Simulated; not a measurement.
# SnS (Pnma): the PBE gap against the k mesh of the density

Aim: see how gap, energy and time of SnS (Pnma) follow the k mesh of the density.

Method: DFT, PBE, plane waves, PAW.

## Step 1: The structure

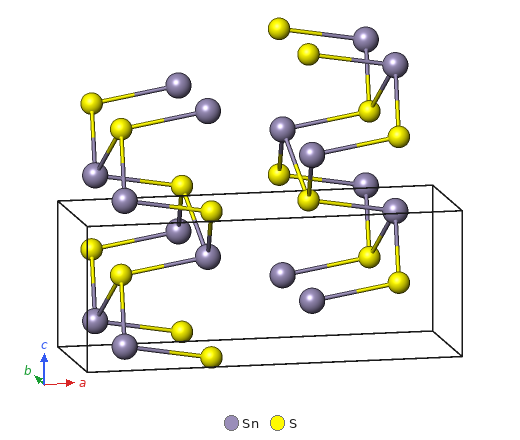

The starting structure, seen slightly off an axis (tin purple, sulfur yellow). 1×2×2 cells are drawn.

The cell and positions come from the Crystallography Open Database and are kept as given unless a step says otherwise. The default PAW set here is soft_2. Its files were made with PBE.

## Step 2: k mesh of the density: 1×2×2

Input file input.yaml:

```yaml
crystal:
  lattice:
    - [11.2, 0.0, 0.0]
    - [0.0, 3.987, 0.0]
    - [0.0, 0.0, 4.334]
  atoms:
    - { symbol: Sn, position: [0.1194, 0.25, 0.1198] }
    - { symbol: Sn, position: [0.3806, 0.75, 0.6198] }
    - { symbol: Sn, position: [0.6194, 0.25, 0.3802] }
    - { symbol: Sn, position: [0.8806, 0.75, 0.8802] }
    - { symbol: S, position: [0.8508, 0.25, 0.4793] }
    - { symbol: S, position: [0.6492, 0.75, 0.9793] }
    - { symbol: S, position: [0.3508, 0.25, 0.0207] }
    - { symbol: S, position: [0.1492, 0.75, 0.5207] }
kpoints:
  mp_grid: { grid: [1, 2, 2] }
  band_path:
    path:
      - [0.0, 0.0, 0.0]
      - [0.5, 0.0, 0.0]
      - [0.5, 0.5, 0.0]
      - [0.0, 0.5, 0.0]
      - [0.0, 0.0, 0.5]
      - [0.5, 0.0, 0.5]
      - [0.5, 0.5, 0.5]
      - [0.0, 0.5, 0.5]
      - [0.0, 0.0, 0.45]
      - [0.0, 0.3333333333, 0.0]
      - [0.0, 0.3, 0.0]
    npoints: 1
hamiltonian:
  xc: pbe
scf:
  occupations: { method: fixed }
  n_extra_bands: 6
output:
  eigenvalues: true
  write_density: true
  write_potential: true
  elf: true
  volumetric_format: npy
```

Launch:

```sh
$ dft run input.yaml --threads 3 --pin off --max-ram 92160MiB --backend cuda --events-out ev --progress --plain --runs-dir out --devices 1 --max-vram 13GiB
```

Numbers of over 12 decimals in the logs are rounded to 6 here.

The log of the run:

```text
scf.n_extra_bands = 6 over 40 filled bands (N_el = 80.0): the run solves 46 bands
GPUs: using 1 of 1 available (devices: 1).
Engine: dft, x86_64-unknown-linux-gnu
Pseudopotentials: kind: paw
Pseudopotential: Sn, paw, valence charge 14, recommended cutoff 420 eV (normal), Sn.paw
Pseudopotential: S, paw, valence charge 6, recommended cutoff 420 eV (normal), S.paw
Functional definition: PBE
  parameter kappa = 0.804
  parameter beta = 0.066725
  exchange = pbe_x(kappa = kappa, mu = beta*pi^2/3)
  correlation = pbe_c(beta = beta)
concurrent solve slots: 2 of 3 are kept, ahead of what memory takes: no pass of the eigensolver takes more rounds on 2
device memory: the entry about to start is reckoned to put 2.3 GiB on a device that reports 51.2 GiB free (of which the cap on the GPU budget leaves the run 13.0 GiB)
GPU FFT provider: cuFFT
GPU libraries: cuBLAS 13.8.2, cuFFT 12.4.0, cuSOLVER 12.3.4
Crystal: 8 atoms, lattice volume = 193.532 Å³
Basis set: ecut = 420 eV, 3783 PW (Γ)
Bands: 46, of which v1, the nominal top of the filled ones, is band 40 counted from 1 (39 counted from 0)
Symmetry: 8 space group operations
Space group: Pnma (ITA 62), of the structure as read, at distance tolerance 5.8e-5 Å
k-points: 4
Non-local potential: Sn, projectors of the file, l = 0: 2, l = 1: 2, l = 2: 2, l = 3: 2
Non-local potential: S, projectors of the file, l = 0: 2, l = 1: 2, l = 2: 2
PAW form: soft (Blöchl's): semilocal exchange-correlation on the pseudo side does not see the compensation charge
PAW one-centre angular grid: Sn, 590 points (default); XC on 64 Gauss nodes
PAW one-centre angular grid: S, 110 points (default); XC on 64 Gauss nodes
Initial density: superposition of atomic densities (neutral atoms: chi_scale 0, normalization atom), corrected by the library's trained network
Initial wavefunctions: pseudopotential atomic-orbital guess
GPU buffer pool allocated for 60750 grid points (all kernels)
GPU transforms: local potential and band sums: pruned to the plane-wave sphere, on 75×27×30
Functional: x = pbe(κ = 0.804, μ = 0.219515), c = pbe(β = 0.066725)
SCF iter   1: F=—  HF=-27707.718871 eV  |F-HF|=—  |Δ(HF+E_count)|=         —  Δρ=4.40e-3  dr2=5.92e-2  ethr=1.77e-3  ⟨swp⟩=5.0  Hψ=623  notcnv=0  defer=15
preconditioner: auto → Resta (q_TF=auto, 2.355 Å⁻¹)  ε∞=3.3  [insulator: Δε(μ)=1.018 eV  Ē_g=15.810 eV  n_scr=48 (ndim 8)  ℏωp=23.9 eV  f_vac=0.000  ε∞_Penn≈3.3]
SCF iter   2: F=—  HF=-27707.701354 eV  |F-HF|=—  |Δ(HF+E_count)|=   1.75e-2  Δρ=2.03e-3  dr2=1.07e-2  ethr=7.40e-5  ⟨swp⟩=2.2  Hψ=271  notcnv=0  defer=16
SCF iter   3: F=—  HF=-27707.699312 eV  |F-HF|=—  |Δ(HF+E_count)|=   2.04e-3  Δρ=5.90e-4  dr2=8.26e-4  ethr=1.34e-5  ⟨swp⟩=2.2  Hψ=239  notcnv=0  defer=16
SCF iter   4: F=—  HF=-27707.699409 eV  |F-HF|=—  |Δ(HF+E_count)|=   9.69e-5  Δρ=1.36e-4  dr2=3.96e-5  ethr=1.03e-6  ⟨swp⟩=3.0  Hψ=366  notcnv=0  defer=16
SCF iter   5: F=—  HF=-27707.699652 eV  |F-HF|=—  |Δ(HF+E_count)|=   2.44e-4  Δρ=3.96e-5  dr2=3.13e-6  ethr=4.94e-8  ⟨swp⟩=3.0  Hψ=336  notcnv=0  defer=10
SCF iter   6: F=—  HF=-27707.699655 eV  |F-HF|=—  |Δ(HF+E_count)|=   3.07e-6  Δρ=1.07e-5  dr2=2.21e-7  ethr=3.91e-9  ⟨swp⟩=2.2  Hψ=276  notcnv=0  defer=10
SCF iter   7: F=-27707.699655 eV  HF=-27707.699655 eV  |F-HF|=9.91e-9  |Δ(HF+E_count)|=   1.47e-7  Δρ=2.29e-6  dr2=1.09e-8  ethr=1.25e-10  ⟨swp⟩=10.8  Hψ=719  notcnv=0
SCF 1 converged in 7 iterations: F = -27707.699655 eV  dr2 = 1.09e-8
[...]
device memory: the entry about to start is reckoned to put 2.4 GiB on a device that reports 45.4 GiB free (of which the cap on the GPU budget leaves the run 13.0 GiB)
NSCF: frozen V_eff on 11 k-points
SCF converged after 7 iterations
Free energy (F): -27707.699655 eV
Harris-Foulkes:  -27707.699655 eV  (|F-HF|=9.91e-9)
Internal energy: -27707.699655 eV  (E = F + TS)
E sigma→0 (E₀):  -27707.699655 eV
Fermi energy:    8.219228 eV
--- Per-component energies (eV) ---
  E_band       = -404.496819
  E_kinetic    = 1170.562886
  E_local      = -4299.391798  (includes V_loc(G=0)·N_el)
  E_nonlocal   = -15.530273
  E_hartree    = 2451.127406
  E_xc         = -1921.102814
  E_vxc        = -735.846897  (∫ρ·V_xc dr)
  E_paw        = -18937.894415  (= ΣΔE_a)
  E_vpaw       = -1426.542761  (= ΣTr[D̂ρ^β])
  E_aug_tail   = 0.000005  (compensation charges beyond the density's cutoff)
  E_ewald      = -6155.470652
  E_smearing   = -0.000000  (= −TS)
  E_closure    = -0.000000  (closes the sum)
  Σ components = -27707.699655   (vs F -27707.699655, Δ=0.00e0)
--- Band table (eV) ---
  k-point 0: bands = [... 36 lower, 6.4419, 7.1065, 7.5348, 7.7950, 9.2113, 11.2320, 11.2935, 11.3572, ... 2 higher]
  k-point 1: bands = [... 36 lower, 7.3347, 7.3347, 8.2192, 8.2192, 9.7995, 9.7995, 10.2646, 10.2646, ... 2 higher]
  k-point 2: bands = [... 36 lower, 7.2762, 7.2762, 7.3641, 7.3641, 9.5445, 9.5445, 9.9644, 9.9644, ... 2 higher]
  k-point 3: bands = [... 36 lower, 5.8971, 5.8971, 6.8494, 6.8494, 11.0902, 11.0902, 11.3021, 11.3021, ... 2 higher]
```

Run time: 6.3 s. Hardware: 1 × NVIDIA H100 80GB HBM3 (shared by 6 runs) with 3 threads of AMD EPYC 7R13 (Zen 3), shared host; peak memory 0.95 GiB.

Numbers from this step:

- gap: 0.7389 eV
- valence top at: k = (0.000, 0.000, 0.450)
- conduction bottom at: k = (0.000, 0.333, 0.000)
- least direct gap: 0.9161 eV

The gap is indirect, with the least direct gap 0.18 eV higher.

## Step 3: k mesh of the density: 2×4×4

input.yaml: that of step 2 with these lines changed.

```diff
@@ -15,3 +15,3 @@
 kpoints:
-  mp_grid: { grid: [1, 2, 2] }
+  mp_grid: { grid: [2, 4, 4] }
   band_path:
@@ -37,5 +37 @@
   eigenvalues: true
-  write_density: true
-  write_potential: true
-  elf: true
-  volumetric_format: npy
```

The log of the run:

```text
[...]
GPUs: using 1 of 1 available (devices: 1).
[...]
GPU FFT provider: cuFFT
GPU libraries: cuBLAS 13.8.2, cuFFT 12.4.0, cuSOLVER 12.3.4
Crystal: 8 atoms, lattice volume = 193.532 Å³
Basis set: ecut = 420 eV, 3783 PW (Γ)
Bands: 46, of which v1, the nominal top of the filled ones, is band 40 counted from 1 (39 counted from 0)
[... 1 set-up line as in the run before ...]
[...]
k-points: 18 of 32
[...]
--- Band table (eV; the first three rows and the last of 18) ---
  k-point 0: bands = [... 36 lower, 6.3685, 7.0867, 7.4820, 7.7446, 9.2216, 11.2101, 11.2567, 11.3265, ... 2 higher]
  k-point 1: bands = [... 36 lower, 6.9298, 7.1258, 7.7107, 8.0019, 9.6840, 9.7823, 10.7687, 10.8885, ... 2 higher]
  k-point 2: bands = [... 36 lower, 7.3062, 7.3062, 8.1938, 8.1938, 9.7886, 9.7886, 10.2701, 10.2701, ... 2 higher]
  k-point 17: bands = [... 36 lower, 6.6208, 6.6208, 6.6208, 6.6208, 10.9260, 10.9260, 10.9260, 10.9260, ... 2 higher]
[key lines of the parts left out:]
SCF converged after 6 iterations
Free energy (F): -27708.694846 eV
Fermi energy:    8.232163 eV
```

The job ended after 8.1 s (1 × NVIDIA H100 80GB HBM3 (shared by 6 runs) with 3 threads; peak memory 0.94 GiB; 9.7 s of CPU time).

This step gave:

```
gap                  : 0.7713 eV
valence top at       : k = (0.000, 0.000, 0.450)
conduction bottom at : k = (0.000, 0.333, 0.000)
least direct gap     : 0.9333 eV
```

The gap is 0.771 eV, +0.032 eV from the run before at this level.

## Step 4: k mesh of the density: 2×6×6 (the default)

input.yaml, the sections that differ from step 3:

```yaml
kpoints:
  mp_grid: { grid: [2, 6, 6] }
  band_path:
    path:
      - [[0.0, 0.0, 0.0], [0.5, 0.0, 0.0], [0.5, 0.5, 0.0], [0.0, 0.5, 0.0], [0.0, 0.0, 0.0], [0.0, 0.0, 0.5], [0.5, 0.0, 0.5], [0.5, 0.5, 0.5], [0.0, 0.5, 0.5], [0.0, 0.0, 0.5]]
      - [[0.5, 0.0, 0.0], [0.5, 0.0, 0.5]]
      - [[0.0, 0.5, 0.0], [0.0, 0.5, 0.5]]
      - [[0.5, 0.5, 0.0], [0.5, 0.5, 0.5]]
    npoints: 10
scf:
  occupations: { method: fermi_dirac, width: 0.02 }
  n_extra_bands: 6
output:
  eigenvalues: true
  write_density: true
  write_potential: true
  elf: true
  volumetric_format: npy
# crystal, hamiltonian: as in step 3
```

The log of the run:

```text
[...]
GPUs: using 1 of 1 available (devices: 1).
[...]
GPU FFT provider: cuFFT
GPU libraries: cuBLAS 13.8.2, cuFFT 12.4.0, cuSOLVER 12.3.4
Crystal: 8 atoms, lattice volume = 193.532 Å³
Basis set: ecut = 420 eV, 3783 PW (Γ)
Bands: 46, of which v1, the nominal top of the filled ones, is band 40 counted from 1 (39 counted from 0)
[... 1 set-up line as in the run before ...]
[...]
k-points: 32 of 72
[...]
--- Band table (eV; the first three rows and the last of 32) ---
  k-point 0: bands = [... 36 lower, 6.3707, 7.0901, 7.4852, 7.7476, 9.2228, 11.2099, 11.2556, 11.3259, ... 2 higher]
  k-point 1: bands = [... 36 lower, 6.5281, 7.1666, 7.6078, 7.7486, 9.3977, 10.3822, 11.3090, 11.3590, ... 2 higher]
  k-point 2: bands = [... 36 lower, 6.8623, 7.7240, 7.7466, 8.1754, 9.4699, 10.0906, 10.1473, 10.5241, ... 2 higher]
  k-point 31: bands = [... 36 lower, 6.6244, 6.6244, 6.6244, 6.6244, 10.9280, 10.9280, 10.9280, 10.9280, ... 2 higher]
[key lines of the parts left out:]
SCF converged after 6 iterations
Free energy (F): -27708.659928 eV
Fermi energy:    8.656579 eV
```

Elapsed: 13 s, on 1 × NVIDIA H100 80GB HBM3 (shared by 6 runs) with 3 threads; peak memory 1 GiB; 6.2 s of CPU time.

Numbers from this step:

```yaml
gap: 0.7719 eV
valence_top_at: k = (0.000, 0.000, 0.450)
conduction_bottom_at: k = (0.000, 0.333, 0.000)
least_direct_gap: 0.9329 eV
```

The gap is 0.772 eV, +0.001 eV from the run before at this level.

## Step 5: k mesh of the density: 4×8×8

input.yaml, the sections that differ from step 4:

```yaml
kpoints:
  mp_grid: { grid: [4, 8, 8] }
  band_path:
    path:
      - [0.0, 0.0, 0.0]
      - [0.5, 0.0, 0.0]
      - [0.5, 0.5, 0.0]
      - [0.0, 0.5, 0.0]
      - [0.0, 0.0, 0.5]
      - [0.5, 0.0, 0.5]
      - [0.5, 0.5, 0.5]
      - [0.0, 0.5, 0.5]
      - [0.0, 0.0, 0.45]
      - [0.0, 0.3333333333, 0.0]
      - [0.0, 0.3, 0.0]
    npoints: 1
scf:
  occupations: { method: fixed }
  n_extra_bands: 6
output:
  eigenvalues: true
# crystal, hamiltonian: as in step 4
```

The log of the run:

```text
[...]
GPUs: using 1 of 1 available (devices: 1).
[...]
GPU FFT provider: cuFFT
GPU libraries: cuBLAS 13.8.2, cuFFT 12.4.0, cuSOLVER 12.3.4
Crystal: 8 atoms, lattice volume = 193.532 Å³
Basis set: ecut = 420 eV, 3783 PW (Γ)
Bands: 46, of which v1, the nominal top of the filled ones, is band 40 counted from 1 (39 counted from 0)
[... 1 set-up line as in the run before ...]
[...]
k-points: 75 of 256
[...]
--- Band table (eV; the first three rows and the last of 75) ---
  k-point 0: bands = [... 36 lower, 6.3680, 7.0885, 7.4824, 7.7451, 9.2224, 11.2091, 11.2544, 11.3240, ... 2 higher]
  k-point 1: bands = [... 36 lower, 6.3887, 7.2865, 7.4089, 7.7563, 9.3089, 10.6939, 11.2960, 11.4008, ... 2 higher]
  k-point 2: bands = [... 36 lower, 6.9313, 7.1275, 7.7109, 8.0033, 9.6841, 9.7823, 10.7677, 10.8902, ... 2 higher]
  k-point 74: bands = [... 36 lower, 6.6224, 6.6224, 6.6224, 6.6224, 10.9268, 10.9268, 10.9268, 10.9268, ... 2 higher]
[key lines of the parts left out:]
SCF converged after 6 iterations
Free energy (F): -27708.682245 eV
Fermi energy:    8.232816 eV
```

Wall time 17 s (1 × NVIDIA H100 80GB HBM3 (shared by 6 runs) with 3 threads); peak memory 0.96 GiB.

Numbers from this step:

- gap: 0.7727 eV
- valence top at: k = (0.000, 0.000, 0.450)
- conduction bottom at: k = (0.000, 0.333, 0.000)
- least direct gap: 0.9337 eV

The gap is 0.773 eV, +0.001 eV from the run before at this level.

## Step 6: The series

Differences are against the last row; a negative gap means that bands overlap, and a run with a band path holds that path's time. Times are wall times on 1 × NVIDIA H100 80GB HBM3 (shared by 6 runs) with 3 threads of AMD EPYC 7R13 (Zen 3), shared host, good to a factor of about two.

```csv
k mesh of the density,gap (eV),direct gap (eV),gap error (eV),energy error (meV/atom),irreducible k,time
1×2×2,0.739,0.916,−0.034,+122.8,4,6.3 s
2×4×4,0.771,0.933,−0.001,−1.6,18,8.1 s
2×6×6,0.772,0.933,−0.001,+2.8,32,13 s
4×8×8,0.773,0.934,+0.000,+0.0,75,17 s
```

## Step 7: Results

```json
{
  "1×2×2": "0.739 eV",
  "2×4×4": "0.771 eV",
  "2×6×6": "0.772 eV",
  "4×8×8": "0.773 eV"
}
```

In words: The gap holds to 0.02 eV from 2×4×4 on. At 1×2×2 the gap is off by −0.034 eV and the energy by +123 meV/atom. The gap is read over the mesh and added points near the edges, so meshes differ mainly through the density and, for a hybrid, the exchange operator.

[Paths, hosts, dates, memory and timing lines, banners, echoed tables and standing remarks are left out of the program output.]

[Logs are printed without paths, hosts, clocks, repeated set-up lines and the standing remarks that a program may print on its own settings, such as how far it seeks lower states.]

[Runs of the session that timed out or met a known fault of the program may be left out.]

[Cells called generated may have been cut or substituted from an entry of the Crystallography Open Database or the Materials Project.]

[Hosts, paths, dates, database ids (printed as entryN), source tags and the programs' standing remarks are cut or masked in the printed files.]
